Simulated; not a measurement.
## Geometry relaxation, with input and output: Ga3N3F (part 1 of 4)

Ga3N3F (slab, 7 atoms in the cell), computed with DFT PBE, scalar-relativistic, plane waves, PAW, spin-polarised.

The structure derives from a Materials Project entry. The input holds or restrains some coordinates. Forces given for the steps count only the free coordinates. Figures and captions count atoms from 1; the log counts them from 0 in places.

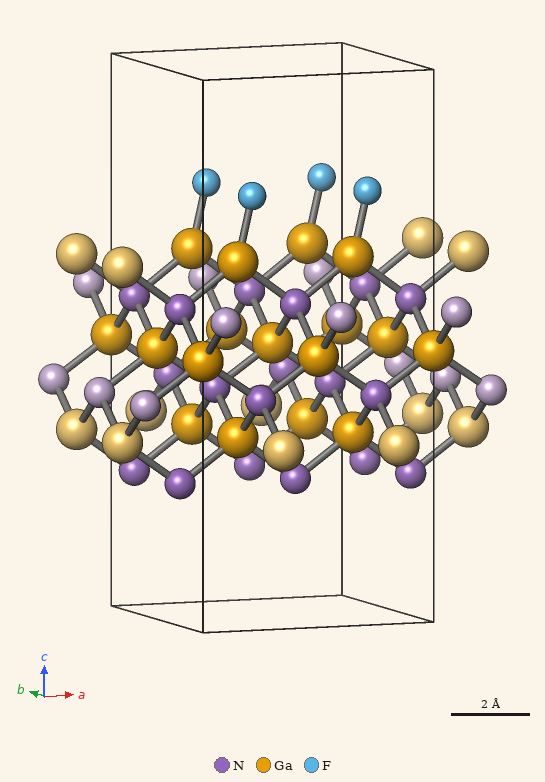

*The input geometry (ball-and-stick view of the 2 × 2 repeat of the cell, with the vacuum cut short, seen slightly off an axis; neighbours outside the cell are drawn fainter). An atom can appear more than once, as a periodic image.*

The input:
```yaml
crystal:
  lattice:
    - [3.2162589369, 0.0, 0.0]
    - [0.0, 3.2162589369, 0.0]
    - [0.0, 0.0, 21.2191304883]
  atoms:
    - { symbol: "N", position: [0.0, 0.5, 0.1885091381] }
    - { symbol: Ga, position: [0.5, 0.5, 0.2420984807] }
    - { symbol: "N", position: [0.5, 0.0, 0.2956878233] }
    - { symbol: Ga, position: [0.0, 0.0, 0.3470956739] }
    - { symbol: "N", position: [0.0, 0.5, 0.4029985063] }
    - { symbol: Ga, position: [0.5, 0.5, 0.4580362279] }
    - { symbol: F, position: [0.625, 0.5, 0.5382489787], spin: 1.0 }
basis:
  ecutwfc: 420
kpoints:
  mp_grid: { grid: [8, 8, 1] }
hamiltonian:
  xc: pbe
scf:
  occupations: { method: gaussian, width: 0.05 }
output:
  forces: true
  eigenvalues: true
  populations: true
  write_density: true
  write_potential: true
  elf: true
  volumetric_format: npy
magnetization:
  spin_polarized: true
relax:
  adjacent_minimum: "off"
  f_tol: 0.025
  max_steps: 16
  constraints: [{ sites: [0, 1, 2, 3, 4, 5] }, { sites: [6], fix: xy }]
efield:
  axis: 3
  dipole_correction: true
  ramp_width: 0.04
```

Command:
```bash
dft run input.yaml --threads 2 --pin off --max-ram 6144MiB --backend cpu --events-out ev --progress --plain --runs-dir out
```

The program's output:
```
Engine: dft, x86_64-unknown-linux-gnu
Pseudopotentials: kind: paw
Pseudopotential: N, paw, valence charge 5, recommended cutoff 420 eV (normal), N.paw
Pseudopotential: Ga, paw, valence charge 13, recommended cutoff 420 eV (normal), Ga.paw
Pseudopotential: F, paw, valence charge 7, recommended cutoff 420 eV (normal), F.paw
Functional definition: PBE
  parameter kappa = 0.804
  parameter beta = 0.06672455060314922
  exchange = pbe_x(kappa = kappa, mu = beta*pi^2/3)
  correlation = pbe_c(beta = beta)
Crystal: 7 atoms, lattice volume = 219.498 Å³
Basis set: ecut = 420 eV, 4303 PW (Γ), exchange–correlation on 48×48×288 points (8 copies of the dense FFT grid, shifted against one another)
Bands: 38, of which v1, the nominal top of the filled ones, is band 31 counted from 1 (30 counted from 0)
Symmetry: 2 space group operations
k-points: 25 of 64 (time reversal used)
Non-local potential: N, projectors of the file, l = 0: 2, l = 1: 2, l = 2: 1
Non-local potential: Ga, projectors of the file, l = 0: 2, l = 1: 2, l = 2: 3, l = 3: 1
Non-local potential: F, projectors of the file, l = 0: 2, l = 1: 2, l = 2: 1
PAW form: soft (Blöchl's): semilocal exchange-correlation on the pseudo side does not see the compensation charge
PAW one-centre angular grid: N, 110 points (default); XC on 64 Gauss nodes
PAW one-centre angular grid: Ga, 590 points (default); XC on 64 Gauss nodes
PAW one-centre angular grid: F, 110 points (default); XC on 64 Gauss nodes
Initial density: superposition of atomic densities (neutral atoms: chi_scale 0, normalization atom)
Starting moments: Σ|m| = 1 μB on 1 of 7 sites
Initial wavefunctions: pseudopotential atomic-orbital guess
Functional: x = pbe(κ = 0.804, μ = 0.2195149727645171), c = pbe(β = 0.06672455060314922)
```

The PBE relaxation behind this (7 atoms in its input) took 37 s (wall time) on 2 threads of AMD EPYC 9R45 (Zen 5), with a peak memory of 0.73 GiB. The host was shared, so the time is rough. The program was a development build.
